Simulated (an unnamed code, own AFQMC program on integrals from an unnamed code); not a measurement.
# ScB (triplet): quantum Monte Carlo beside coupled cluster at distance Sc1–B2 = 2.134 Å, def2-TZVP

Aim: compute ScB (triplet) with auxiliary-field quantum Monte Carlo on the same integrals as coupled cluster, and set the energies side by side.

The runs use the unnamed code, Gaussian basis, and an in-house AFQMC program on its integrals; all values are calculated; def2-TZVP, frozen cores.

The runs, in order: PBE (unrestricted); r2SCAN (unrestricted); CCSD(T) on UHF; PBE0 (unrestricted); B3LYP (unrestricted); CCSDT(Q) on UHF; wB97M-V (unrestricted); B2PLYP (unrestricted); Phaseless AFQMC, CISD trial on UHF; Phaseless AFQMC, single-determinant trial on UHF.

3 further runs of the same task are left out: 3 that didn't finish.

### Step 1. The system

The geometry derives from a PBE0/def2-TZVP stationary point (not a proven minimum). One bond is set to the value named and the two fragments are kept rigid.

2 atoms, charge 0, spin multiplicity 3.

Atoms are counted from 1 here; the program's logs count them from 0.

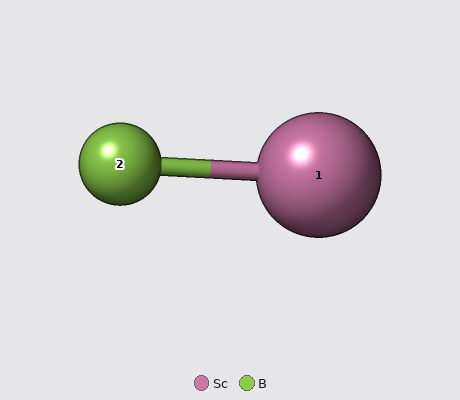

The structure; scandium pink, boron green; atoms are numbered from 1 in the order of the file.

### Step 2. PBE (unrestricted)

in.yaml reads:

```yaml
crystal:
  periodic: [false, false, false]
  atoms:
    - {symbol: Sc, position_ang: [0.000000, 0.000000, 0.000000]}
    - {symbol: B, position_ang: [0.000000, 0.000000, 2.134400]}
basis:
  gaussian: {orbitals: def2-TZVP}
magnetization: {spin_polarized: true, initial_magnetization: 2}
hamiltonian: {xc: {name: PBE}}
output: {orbitals: {seedname: orbitals}}
```

On the command line:

```
$ dft run in.yaml --threads 1 --pin off --events-out ev --progress --plain --max-ram 8192MiB --backend cpu
```

What it wrote:

```text
Functional definition: PBE
  name "PBE"
  cite "Perdew, Burke & Ernzerhof, Phys. Rev. Lett. 77, 3865 (1996) doi:10.1103/PhysRevLett.77.3865"
  parent pbe
  parameter kappa = 0.804
  parameter beta = 0.06672455060314922
  exchange = pbe_x(kappa = kappa, mu = beta*pi^2/3)
  correlation = pbe_c(beta = beta)
617 factors; their error is unknown
mean field evaluation 1: about -21356.9304 eV, gradient 2.9e1 eV
mean field evaluation 2: about -21333.7989 eV, gradient 5.8e1 eV
mean field evaluation 4: about -21341.8437 eV, gradient 5.3e1 eV
mean field evaluation 8: about -21362.7105 eV, gradient 6.8e0 eV
mean field evaluation 16: about -21363.2255 eV, gradient 8.3e-5 eV
mean field evaluation 32: about -21346.9674 eV, gradient 9.0e1 eV
mean field evaluation 64: about -21200.5865 eV, gradient 1.5e2 eV
mean field evaluation 96: about -21363.0416 eV, gradient 3.6e-1 eV
mean field evaluation 128: about -21363.2543 eV, gradient 7.7e-1 eV
mean field evaluation 160: about -21362.0428 eV, gradient 8.6e0 eV
mean field evaluation 192: about -21363.0026 eV, gradient 2.7e-2 eV
mean field evaluation 224: about -21362.9738 eV, gradient 1.3e0 eV
mean field evaluation 256: about -21362.6824 eV, gradient 6.3e0 eV
mean field evaluation 288: about -21362.7059 eV, gradient 2.3e0 eV
mean field -21363.22547794 eV, -785.0840557998 hartree, gradient 1.3e-5 eV, S^2 2.895044; 19 other end points of the search recorded, 0 dependent functions left out
reference -21363.22551473 eV, -785.0840571520 hartree; 14, 12 occupied and 62, 64 virtual orbitals, 617 factors
Total energy: -21363.22551473 eV, -785.0840571520 hartree
```

Wall time 25 s (1 thread of AMD EPYC 7R13 (Zen 3), shared host); peak memory 1.6 GiB.

From the report: ⟨S²⟩ of the determinant 2.895 (pure triplet: 2.00). The determinant is far from a pure spin state, so its energy mixes those of several spin states (harmless only where they are near-degenerate, as at dissociation).

### Step 3. r2SCAN (unrestricted)

in.yaml, as its differences from that of step 2:

```diff
@@ -8,3 +8,2 @@
 magnetization: {spin_polarized: true, initial_magnetization: 2}
-hamiltonian: {xc: {name: PBE}}
-output: {orbitals: {seedname: orbitals}}
+hamiltonian: {xc: {name: r2SCAN}}
```

The command is unchanged.

What it wrote, cut to the lines that bear on the results:

```text
Functional definition: r2SCAN
  name "r2SCAN"
  cite "Furness, Kaplan, Ning, Perdew & Sun, J. Phys. Chem. Lett. 11, 8208 (2020) doi:10.1021/acs.jpclett.0c02405"
  cite "Furness, Kaplan, Ning, Perdew & Sun, J. Phys. Chem. Lett. 11, 9248 (2020) doi:10.1021/acs.jpclett.0c03077"
  parent r2scan
[...]
617 factors; their error is unknown
[...]
mean field -21368.91505788 eV, -785.2931440062 hartree, gradient 2.8e-6 eV, S^2 2.938448; 23 other end points of the search recorded, 0 dependent functions left out
reference -21368.91508554 eV, -785.2931450225 hartree; 14, 12 occupied and 62, 64 virtual orbitals, 617 factors
Total energy: -21368.91508554 eV, -785.2931450225 hartree
```

It took 75 s on 1 thread of AMD EPYC 7R13 (Zen 3), shared host; peak memory 1.6 GiB.

From the report: ⟨S²⟩ of the determinant 2.938 (pure triplet: 2.00). The determinant is far from a pure spin state, so its energy mixes those of several spin states (harmless only where they are near-degenerate, as at dissociation).

### Step 4. CCSD(T) on UHF

in.yaml, as its differences from that of step 3:

```diff
@@ -8,2 +8,2 @@
 magnetization: {spin_polarized: true, initial_magnetization: 2}
-hamiltonian: {xc: {name: r2SCAN}}
+correlation: {method: ccsd_t, electrons: outside_noble_gas, hamiltonian_folder: ham}
```

On the command line:

```
$ dft run in.yaml --threads 1 --pin off --events-out ev --progress --plain --max-ram 24576MiB --backend cuda --devices 0, --max-vram 18GiB
```

What it wrote, cut to the lines that bear on the results:

```text
Functional definition: HF
  name "HF"
  cite "Fock, Z. Phys. 61, 126 (1930) doi:10.1007/BF01340294"
  parent pbe
[...]
635 factors; integrals over basis functions are off by at most 1.2e-3 eV
[...]
mean field -21341.26788875 eV, -784.2771292808 hartree, gradient 3.2e-6 eV, S^2 2.940081; 45 other end points of the search recorded, 0 dependent functions left out
determinant -21341.26788875 eV, -784.2771292808 hartree, with singles and doubles -21344.61594869 eV, -784.4001682142 hartree
determinant -21341.00146152 eV, -784.2673382605 hartree, with singles and doubles -21344.28584021 eV, -784.3880369511 hartree
determinant -21340.99763737 eV, -784.2671977255 hartree, with singles and doubles -21343.90740436 eV, -784.3741296901 hartree
determinant -21340.99308109 eV, -784.2670302853 hartree, with singles and doubles -21343.99044988 eV, -784.3771815568 hartree
[...]
determinant -21340.91178758 eV, -784.2640428039 hartree, with singles and doubles -21344.19982622 eV, -784.3848759952 hartree
determinant -21340.47905483 eV, -784.2481401687 hartree, with singles and doubles -21344.19412994 eV, -784.3846666608 hartree
determinant -21339.81089812 eV, -784.2235858624 hartree, with singles and doubles -21344.05301917 eV, -784.3794809359 hartree
10 core orbitals not correlated: weight in the atoms' cores, before any rotation towards them, 0.998 or more for the frozen orbitals, at most 0.001 for the correlated occupied ones
reference -21341.26788875 eV, -784.2771292808 hartree; 4, 2 occupied and 62, 64 virtual orbitals, 635 factors
second order -2.29541721 eV of doubles, -0.00000000 eV of singles
cycle   1  -3.34140013 eV  change    1.3e-6 eV  update   5.9e-6
[...]
cycle   3  -3.34139257 eV  change    4.3e-6 eV  update   4.0e-6
perturbative correction -0.26064863 eV, -0.0095786605 hartree
Total energy: -21344.86992995 eV, -784.4095018533 hartree
```

Run time: 1.9 min. Hardware: 1 × NVIDIA H100 80GB HBM3 with 1 thread of AMD EPYC 7R13 (Zen 3), shared host; peak host memory 1.6 GiB.

From the report: ⟨S²⟩ of the determinant 2.940 (pure triplet: 2.00); correlation -3.6020 eV; T1 0.118; largest double amplitude 0.12. The determinant is far from a pure spin state, so its energy mixes those of several spin states (harmless only where they are near-degenerate, as at dissociation).

This run also writes the integrals to the folder ham.

### Step 5. PBE0 (unrestricted)

in.yaml, as its differences from that of step 4:

```diff
@@ -8,2 +8,3 @@
 magnetization: {spin_polarized: true, initial_magnetization: 2}
-correlation: {method: ccsd_t, electrons: outside_noble_gas, hamiltonian_folder: ham}
+hamiltonian: {xc: {name: PBE0}}
+output: {orbitals: {seedname: orbitals}}
```

On the command line:

```
$ dft run in.yaml --threads 1 --pin off --events-out ev --progress --plain --max-ram 8192MiB --backend cpu
```

What it wrote, cut to the lines that bear on the results:

```text
Functional definition: PBE0
  name "PBE0"
  cite "Adamo & Barone, J. Chem. Phys. 110, 6158 (1999) doi:10.1063/1.478522"
  cite "Perdew, Burke & Ernzerhof, Phys. Rev. Lett. 77, 3865 (1996) doi:10.1103/PhysRevLett.77.3865"
  parent pbe
[...]
722 factors; their error is unknown
[...]
mean field -21364.02820120 eV, -785.1135553358 hartree, gradient 6.7e-6 eV, S^2 2.884306; 20 other end points of the search recorded, 0 dependent functions left out
reference -21364.02822942 eV, -785.1135563727 hartree; 14, 12 occupied and 62, 64 virtual orbitals, 722 factors
Total energy: -21364.02822942 eV, -785.1135563727 hartree
```

Wall time 29 s (1 thread of AMD EPYC 7R13 (Zen 3), shared host); peak memory 1.6 GiB.

From the report: ⟨S²⟩ of the determinant 2.884 (pure triplet: 2.00). The determinant is far from a pure spin state, so its energy mixes those of several spin states (harmless only where they are near-degenerate, as at dissociation).

### Step 6. B3LYP (unrestricted)

in.yaml, as its differences from that of step 5:

```diff
@@ -8,3 +8,2 @@
 magnetization: {spin_polarized: true, initial_magnetization: 2}
-hamiltonian: {xc: {name: PBE0}}
-output: {orbitals: {seedname: orbitals}}
+hamiltonian: {xc: {name: B3LYP}}
```

The command is unchanged.

What it wrote, cut to the lines that bear on the results:

```text
Functional definition: B3LYP
  name "B3LYP"
  cite "Stephens, Devlin, Chabalowski & Frisch, J. Phys. Chem. 98, 11623 (1994) doi:10.1021/j100096a001"
  cite "Becke, Phys. Rev. A 38, 3098 (1988) doi:10.1103/PhysRevA.38.3098"
  cite "Lee, Yang & Parr, Phys. Rev. B 37, 785 (1988) doi:10.1103/PhysRevB.37.785"
  cite "Vosko, Wilk & Nusair, Can. J. Phys. 58, 1200 (1980) doi:10.1139/p80-159"
[...]
722 factors; their error is unknown
[...]
mean field -21370.74668498 eV, -785.3604550608 hartree, gradient 5.5e-6 eV, S^2 2.862438; 19 other end points of the search recorded, 0 dependent functions left out
reference -21370.74686302 eV, -785.3604616034 hartree; 14, 12 occupied and 62, 64 virtual orbitals, 722 factors
Total energy: -21370.74686302 eV, -785.3604616034 hartree
```

Wall time 42 s (1 thread of AMD EPYC 7R13 (Zen 3), shared host); peak memory 1.6 GiB.

From the report: ⟨S²⟩ of the determinant 2.862 (pure triplet: 2.00). The determinant is far from a pure spin state, so its energy mixes those of several spin states (harmless only where they are near-degenerate, as at dissociation).

### Step 7. CCSDT(Q) on UHF

in.yaml, as its differences from that of step 6:

```diff
@@ -8,2 +8,2 @@
 magnetization: {spin_polarized: true, initial_magnetization: 2}
-hamiltonian: {xc: {name: B3LYP}}
+correlation: {method: ccsdt_q, electrons: outside_noble_gas}
```

On the command line:

```
$ dft run in.yaml --threads 1 --pin off --events-out ev --progress --plain --max-ram 24576MiB --backend cuda --devices 0, --max-vram 18GiB
```

What it wrote, cut to the lines that bear on the results:

```text
Functional definition: HF
  name "HF"
  cite "Fock, Z. Phys. 61, 126 (1930) doi:10.1007/BF01340294"
  parent pbe
[...]
1127 factors; integrals over basis functions are off by at most 1.8e-7 eV
[...]
mean field -21341.26789262 eV, -784.2771294227 hartree, gradient 3.3e-6 eV, S^2 2.940081; 41 other end points of the search recorded, 0 dependent functions left out
determinant -21341.26789262 eV, -784.2771294227 hartree, with singles and doubles -21344.61298023 eV, -784.4000591252 hartree
determinant -21341.00146460 eV, -784.2673383739 hartree, with singles and doubles -21344.28594056 eV, -784.3880406391 hartree
determinant -21340.99764053 eV, -784.2671978419 hartree, with singles and doubles -21343.90630141 eV, -784.3740891575 hartree
determinant -21340.99308382 eV, -784.2670303856 hartree, with singles and doubles -21343.99043762 eV, -784.3771811063 hartree
[...]
determinant -21340.47905826 eV, -784.2481402948 hartree, with singles and doubles -21344.19413615 eV, -784.3846668891 hartree
determinant -21339.81090046 eV, -784.2235859486 hartree, with singles and doubles -21344.05301961 eV, -784.3794809519 hartree
10 core orbitals not correlated: weight in the atoms' cores, before any rotation towards them, 0.998 or more for the frozen orbitals, at most 0.001 for the correlated occupied ones
reference -21341.26789262 eV, -784.2771294227 hartree; 4, 2 occupied and 62, 64 virtual orbitals, 1127 factors
second order -2.29541687 eV of doubles, -0.00000000 eV of singles
cycle   1  -2.71653666 eV  change   -4.2e-1 eV  update   1.0e-1
[...]
cycle  12  -3.72959556 eV  change    3.3e-7 eV  update   5.8e-7
perturbative correction -0.04851199 eV, -0.0017827828 hartree
WARN: the results are in doubt because among natural orbitals the method converges to other amplitudes
Total energy: -21345.04600016 eV, -784.4159723142 hartree
In doubt: among natural orbitals the method converges to other amplitudes
```

Run time: 2.1 min. Hardware: 1 × NVIDIA H100 80GB HBM3 with 1 thread of AMD EPYC 7R13 (Zen 3), shared host; peak host memory 1.6 GiB.

From the report: ⟨S²⟩ of the determinant 2.940 (pure triplet: 2.00); correlation -3.7781 eV; T1 0.147; largest double amplitude 0.15. The determinant is far from a pure spin state, so its energy mixes those of several spin states (harmless only where they are near-degenerate, as at dissociation). Mind the lines of doubt at the end of the log.

(Continued in part 2 of 2.)
